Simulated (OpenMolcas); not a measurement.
# Ag²⁺ among point charges: CASSCF and CASPT2 levels and susceptibility

How does a field of 6 point charges split the states of Ag²⁺, and what χT follows?

Program: OpenMolcas 26.06. Level of theory: state-averaged CASSCF and CASPT2, spin-orbit coupling by RASSI with atomic mean-field integrals. These are calculated values, not measurements, unless marked.

## (1) The system

```
Species                           : Ag²⁺ (silver, Z = 47, 45 electrons)
Basis                             : ANO-RCC-VDZP [6s5p3d1f], 43 functions
Scalar Hamiltonian                : DKH2, point nucleus
Inactive shells                   : 1s 2s 2p 3s 3p 3d 4s 4p
Active space                      : 9 electrons in 5 orbitals (4d)
Some configurations of this space : 4d9
Orbitals                          : optimised for each spin and parity, averaged over all roots
```

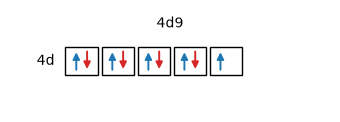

Occupation of the outer shells (arrows by Hund's rule).

The ion sits among 6 point charges of -1.5 e arranged as an octahedron (Oh), 1.92 Å from the ion.

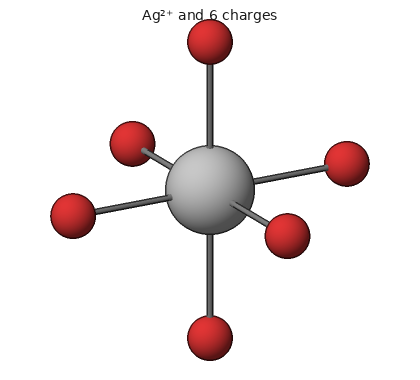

The ion and the point charges (red).

Each step is its own input file, run in one work folder so that later steps find the files of earlier ones. Labels, J, g values, rates, χT and fits are worked out afterwards by a script from the matrices that RASSI stores. The input lists half of the charges; inversion (Group=XYZ) makes the rest.

## (2) One- and two-electron integrals

a.inp

```
&GATEWAY
Coord
1

Ag 0.0 0.0 0.0
Basis=ANO-RCC-VDZP
Group=XYZ
NoMove
AngMom=0.0 0.0 0.0
AMFI
XField
3 Angstrom 0
1.920000 0.000000 0.000000 -1.500000
0.000000 1.920000 0.000000 -1.500000
0.000000 0.000000 1.920000 -1.500000
&SEWARD
```

Launch:

```sh
OMP_NUM_THREADS=1 MOLCAS_MEM=1689 MOLCAS_PROJECT=a pymolcas a.inp > a.log
```

Output:

```text
Basis set label: AG.ANO-RCC...6S5P3D1F.

      Electronic valence basis set:
      ------------------
      Associated Effective Charge  47.000000 au
      Associated Actual Charge     47.000000 au
      Nuclear Model: Point charge

      Shell  nPrim  nBasis  Cartesian Spherical Contaminant
         s      21       6        X
         p      18       5        X
         d      13       3                 X
         f       6       1                 X
                  Relativistic Douglas-Kroll-Hess integrals:
                    - DKH order of Hamiltonian: 2
                    - DKH order of Properties : 0
                  Atomic mean-field integrals
```

## (3) CASSCF: doublets of even parity, 5 roots

a.inp

```
&RASSCF
FileOrb=start.orb
Symmetry=1
Spin=2
nActEl=9 0 0
Inactive=9 9
Ras2=5 0
CIRoot=5 5 1
SDav=5
CIMx=300
Iter=120 100
PrWF=0.3
OrbListing=Nothing
MaxOrb=0
>>> COPY $Project.JobIph JOB001
```

start.orb holds the contracted functions of the basis, ordered by shell, or the orbitals of the step before.

Output:

```text
Wave function specifications:
      -----------------------------

      Number of closed shell electrons          36
      Number of electrons in active shells       9
      Max number of holes in RAS1 space          0
      Max nr of electrons in RAS3 space          0
      Number of inactive orbitals               18
      Number of active orbitals                  5
      Number of secondary orbitals              20
      Spin quantum number                      0.5
      State symmetry                             1
Orbital specifications:
      -----------------------

      Symmetry species                           1   2
                                                ag  au
      Frozen orbitals                            0   0
      Inactive orbitals                          9   9
      Active orbitals                            5   0
      RAS1 orbitals                              0   0
      RAS2 orbitals                              5   0
      RAS3 orbitals                              0   0
      Secondary orbitals                         7  13
      Deleted orbitals                           0   0
      Number of basis functions                 21  22
      Number of CSFs                             5
      Number of root(s) required                 5
      Iter CI   SX   CI       RASSCF       Energy    max ROT     max BLB   max BLB  Level Ln srch  Step   QN
          iter iter root      energy       change     param      element    value   shift minimum  type update
 Nr of preliminary CI iterations:   1
      Total energies have been shifted. Add                -5000.00 au
        1   1    6    0  -315.80940484    0.00E+00   7.64E-02   12  19 1  3.22E-01*  0.17   0.00    SX    NO
        2   1    6    0  -315.86422742   -5.48E-02*  2.96E-02    7  13 2  1.24E-01*  0.31   0.00    SX    NO
        3   1    6    0  -315.87588332   -1.17E-02*  1.44E-02   14  21 1  5.98E-02*  0.24   0.00    SX    NO
        4   1    6    0  -315.87818612   -2.30E-03*  6.91E-03   10  17 1 -2.74E-02*  0.27   0.00    SX    NO
        5   1    6    0  -315.87877752   -5.91E-04*  2.18E-03   12  19 1  1.36E-02*  0.26   0.67    QN   YES
        6   1    4    0  -315.87896421   -1.87E-04*  1.56E-04   12  19 1  6.68E-04*  0.26   1.01    QN   YES
        7   1    3    0  -315.87896459   -3.82E-07*  7.66E-05   14  21 1  1.93E-04*  0.26   1.49    LS   YES
        8   1    4    0  -315.87896464   -4.64E-08*  1.17E-05   11  18 1 -6.07E-05   0.26   1.00    QN   YES
        9   1    3    0  -315.87896464   -3.78E-09   4.00E-07   10  17 1 -1.94E-06   0.26   1.03    QN   YES
      Convergence after  9 iterations
       10   1    3    0  -315.87896464   -9.09E-13   4.00E-07    9  12 2  1.53E-07   0.26   1.03    QN   YES
      Natural orbitals and occupation numbers for root  1
      sym 1:   2.000000   2.000000   2.000000   1.000000   2.000000
      Natural orbitals and occupation numbers for root  2
      sym 1:   2.000000   2.000000   1.000000   2.000000   2.000000
      Natural orbitals and occupation numbers for root  3
      sym 1:   2.000000   2.000000   2.000000   1.000000   2.000000
::    RASSCF root number  1 Total energy:  -5315.89922562
::    RASSCF root number  2 Total energy:  -5315.89922562
::    RASSCF root number  3 Total energy:  -5315.86545732
::    RASSCF root number  4 Total energy:  -5315.86545732
::    RASSCF root number  5 Total energy:  -5315.86545732
```

## (4) RASSI: spin-orbit coupling between the states

a.inp

```
&RASSI
NrOfJobIphs=1 5
1 2 3 4 5
IphNames
JOB001
EJob
SpinOrbit
DIPRint=1.0
SOCoupling=1000.0
Subsets=2
Property=9
'ANGMOM' 1 'ANGMOM' 2 'ANGMOM' 3 'MLTPL  1' 1 'MLTPL  1' 2 'MLTPL  1' 3
'AMFI' 1 'AMFI' 2 'AMFI' 3
SOProperty=3
'ANGMOM' 1 'ANGMOM' 2 'ANGMOM' 3
```

Output:

```text
SPIN-FREE ENERGIES:
  (Shifted by EMIN (a.u.) =      -5315.8992256181)

 SF State       Relative EMIN(au)   Rel lowest level(eV)    D:o, cm**(-1)      L_eff

     1             0.0000000000        0.0000000000              0.0000         2.0
     2             0.0000000000        0.0000000000              0.0000         2.0
     3             0.0337682954        0.9188821290           7411.2842         2.0
     4             0.0337682954        0.9188821290           7411.2842         2.0
     5             0.0337682954        0.9188821290           7411.2842         2.0
     Dipole printing threshold changed to   1.00000000E+00
Eigenvalues of complex Hamiltonian:
   -----------------------------------
  (Shifted by EMIN (a.u.) =      -5315.8992256181)

 SO State       Relative EMIN(au)   Rel lowest level(eV)    D:o, cm**(-1)     J-value

     1            -0.0026172937        0.0000000000              0.0000         2.2
     2            -0.0026172937        0.0000000000              0.0000         2.1
     3            -0.0026172937        0.0000000000              0.0000         1.7
     4            -0.0026172937        0.0000000000              0.0000         1.4
     5             0.0257225021        0.7711651306           6219.8662         2.0
     6             0.0257225021        0.7711651306           6219.8662         2.0
     7             0.0404084858        1.1707911044           9443.0671         1.5
     8             0.0404084858        1.1707911044           9443.0671         1.5
     9             0.0404084858        1.1707911044           9443.0671         1.1
    10             0.0404084858        1.1707911044           9443.0671         1.1
Weights of the five most important spin-orbit-free states for each spin-orbit state.

 SO State  Total energy (au)           Spin-free states, spin, and weights
 -------------------------------------------------------------------------------------------------------
    1        -0.002617       2 0.5  0.8767    1 0.5  0.0625    3 0.5  0.0361    5 0.5  0.0185    4 0.5  0.0062
    2        -0.002617       2 0.5  0.6977    1 0.5  0.2415    3 0.5  0.0295    5 0.5  0.0204    4 0.5  0.0110
    3        -0.002617       1 0.5  0.6489    2 0.5  0.2903    4 0.5  0.0262    5 0.5  0.0222    3 0.5  0.0125
    4        -0.002617       1 0.5  0.9255    4 0.5  0.0377    5 0.5  0.0201    2 0.5  0.0137    3 0.5  0.0030
    5         0.025723       5 0.5  0.3333    3 0.5  0.3333    4 0.5  0.3333    1 0.5  0.0000    2 0.5  0.0000
    6         0.025723       3 0.5  0.3333    4 0.5  0.3333    5 0.5  0.3333    2 0.5  0.0000    1 0.5  0.0000
    7         0.040408       5 0.5  0.6261    3 0.5  0.1574    4 0.5  0.1556    2 0.5  0.0381    1 0.5  0.0228
    8         0.040408       5 0.5  0.6261    3 0.5  0.1582    4 0.5  0.1549    2 0.5  0.0382    1 0.5  0.0227
    9         0.040408       4 0.5  0.4712    3 0.5  0.4679    1 0.5  0.0382    2 0.5  0.0227    5 0.5  0.0000
   10         0.040408       4 0.5  0.4705    3 0.5  0.4687    1 0.5  0.0381    2 0.5  0.0228    5 0.5  0.0000
 -------------------------------------------------------------------------------------------------------
```

These steps: 1.6 s of run time, 1 thread, shared host.

Spin-free states, with their symmetry labels:

| state | degeneracy | E (cm-1) | free-ion L (%) |
| --- | --- | --- | --- |
| 2E | 2 | 0 | D (100) |
| 2T2 | 3 | 7411 | D (100) |

With spin-orbit coupling:

| E (cm-1) | Degeneracy | Label | 2S+1 | g |
| --- | --- | --- | --- | --- |
| 0.0 | 4 | Γ8 | 2 |  |
| 6220 | 2 | Γ7 | 2 | 2.00 2.00 2.00 |
| 9443 | 4 | Γ8 | 2 |  |

Principal g values are given for doublets only; a zero marks a field direction without first-order Zeeman splitting.

Powder χT (cm³ K/mol): 0.72 at 2 K, 0.72 at 5 K, 0.72 at 10 K, 0.72 at 20 K, 0.73 at 50 K, 0.73 at 100 K, 0.74 at 150 K, 0.75 at 200 K, 0.75 at 250 K, 0.76 at 300 K.

A ligand-field fit to the states below 45000 cm-1 gives 10Dq = 7411 cm-1, the gap between the two states.

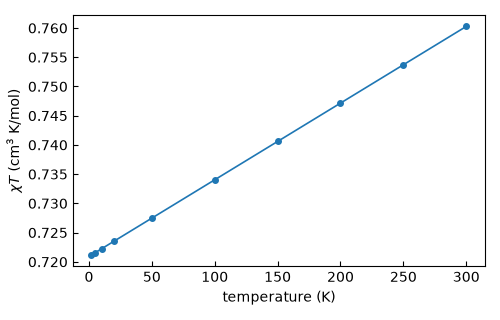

χT against temperature.

Orbitals of the lowest block (energies include the constant potential of the surroundings):

| shell | space | energy (hartree) | mean occupation | ⟨r²⟩ (bohr²) |
| --- | --- | --- | --- | --- |
| 1s | inactive | -940.3626 | 2.000 | 0.00127 |
| 2s | inactive | -140.2522 | 2.000 | 0.0213 |
| 2p | inactive | -125.4776 | 6.000 | 0.0169 |
| 3s | inactive | -25.7563 | 2.000 | 0.154 |
| 3p | inactive | -20.7646 | 6.000 | 0.155 |
| 3d | inactive | -12.8707 | 10.000 | 0.142 |
| 4s | inactive | -2.6629 | 2.000 | 0.953 |
| 4p | inactive | -1.1255 | 6.000 | 1.15 |
| 4d | RAS2 |  | 9.000 | 2.14 |

## (5) CASPT2: IPEA 0.25, imaginary shift 0.1 (closed shells correlated: 4s 4p)

a.inp

```
>>> COPY JOB001 $Project.JobIph
&CASPT2
Multistate=5 1 2 3 4 5
NoMult
Frozen=8 6
IPEA=0.25
Imaginary=0.1
MaxIter=60
WThr=0.0 0.3 0.05
PrWF=0.5
NoMix
```

Output:

```text
Orbital specifications:
      -----------------------

      Symmetry species                           1   2
                                                ag  au
      Frozen orbitals                            8   6
      Inactive orbitals                          1   3
      Active orbitals                            5   0
      Secondary orbitals                         7  13
      Deleted orbitals                           0   0
      Number of basis functions                 21  22
Type of calculation                        SS-CASPT2
      Fock operator                              state-specific
      IPEA shift                                 0.25
      Real shift                                 0.00
      Imaginary shift                            0.10
      The input orbitals will be transformed to quasi-canonical
Reference energy:       -5315.8992256181
      E2 (Non-variational):      -0.3408005411
      Shift correction:          -0.0001328211
      E2 (Variational):          -0.3409333622
      Total energy:           -5316.2401589803
      Residual norm:              0.0000003455
      Reference weight:           0.93987
      Contributions to the CASPT2 correlation energy
      Active & Virtual Only:         -0.1933568399
      One Inactive Excited:          -0.1101521433
      Two Inactive Excited:          -0.0372915579
Reference energy:       -5315.8992256181
      E2 (Non-variational):      -0.3408047264
      Shift correction:          -0.0001260633
      E2 (Variational):          -0.3409307897
      Total energy:           -5316.2401564078
      Residual norm:              0.0000003771
      Reference weight:           0.93978
      Contributions to the CASPT2 correlation energy
      Active & Virtual Only:         -0.1933613838
      One Inactive Excited:          -0.1101518703
      Two Inactive Excited:          -0.0372914722
::    CASPT2 Root  1     Total energy:  -5316.24015898
::    CASPT2 Root  2     Total energy:  -5316.24015641
::    CASPT2 Root  3     Total energy:  -5316.20432960
::    CASPT2 Root  4     Total energy:  -5316.20432852
::    CASPT2 Root  5     Total energy:  -5316.20432960
```

Time for this run: 0.57 s (1 thread, shared host).

SS-CASPT2: lowest energy less the reference's lowest, -0.3409 hartree; reference weights 0.940.

States without spin-orbit coupling:

| state | degeneracy | E (cm-1) | free-ion L (%) |
| --- | --- | --- | --- |
| 2E | 2 | 0 | D (100) |
| 2T2 | 3 | 7863 | D (100) |

With spin-orbit coupling:

```tsv
E (cm-1)	Degeneracy	Label	2S+1	g
0	4	Γ8	2	
6650	2	Γ7	2	2.00 2.00 2.00
9840	4	Γ8	2
```

Powder χT (cm³ K/mol): 0.71 at 2 K, 0.71 at 5 K, 0.71 at 10 K, 0.71 at 20 K, 0.71 at 50 K, 0.72 at 100 K, 0.72 at 150 K, 0.73 at 200 K, 0.74 at 250 K, 0.74 at 300 K.

A ligand-field fit to the states below 45000 cm-1 gives 10Dq = 7863 cm-1, the gap between the two states.

## (6) The methods side by side

A. CASSCF
B. SS-CASPT2, IPEA 0.25, imaginary shift 0.1 (closed shells correlated: 4s 4p)

| method | ground state | first state of that spin (cm-1) | first gap with spin-orbit (cm-1) | χT at 300 K |
| --- | --- | --- | --- | --- |
| A | 2E | 2T2 7411 | 6219.9 | 0.76 |
| B | 2E | 2T2 7863 | 6645.7 | 0.74 |

## (7) Summary of results

| quantity | value |
| --- | --- |
| method | SS-CASPT2, IPEA 0.25, imaginary shift 0.1 (closed shells correlated: 4s 4p) |
| spin-free ground state | 2E, 2-fold in its orbital part |
| first state of the same spin within the active space | 2T2 at 7860 cm⁻¹ |
| lowest level | 4-fold Γ8 |
| next level | 6645.7 cm⁻¹ |
| χT at 300 K | 0.74 cm³ K/mol |
| effective moment at 300 K | 2.44 μB |

Cost by method:

| method | time of its own steps | time with the reference |
| --- | --- | --- |
| A. CASSCF | 1.6 s | 1.6 s |
| B. SS-CASPT2, IPEA 0.25, imaginary shift 0.1, +4s 4p | 0.57 s | 2.2 s |

Times are of one thread on a shared host.

**Reading.** The spin-free ground state (2E) comes to 100 % from free-ion D terms and keeps the highest spin of the shell. χT at 300 K is 0.74, against 0.38 cm³ K/mol for the spin alone, so orbital moment adds to it. A ligand-field fit to the states below 45000 cm-1 gives 10Dq = 7863 cm-1, the gap between the two states. An orbital doublet at a regular site is open to a Jahn-Teller distortion, which this geometry leaves out. The field of point charges can differ much from that of real complexes. This is an electrostatic model: the charges have no orbitals.

Time and hardware: of two timed runs behind this, the shorter took 0.57 s of wall time and the longer 1.6 s, on one thread (processor not recorded).
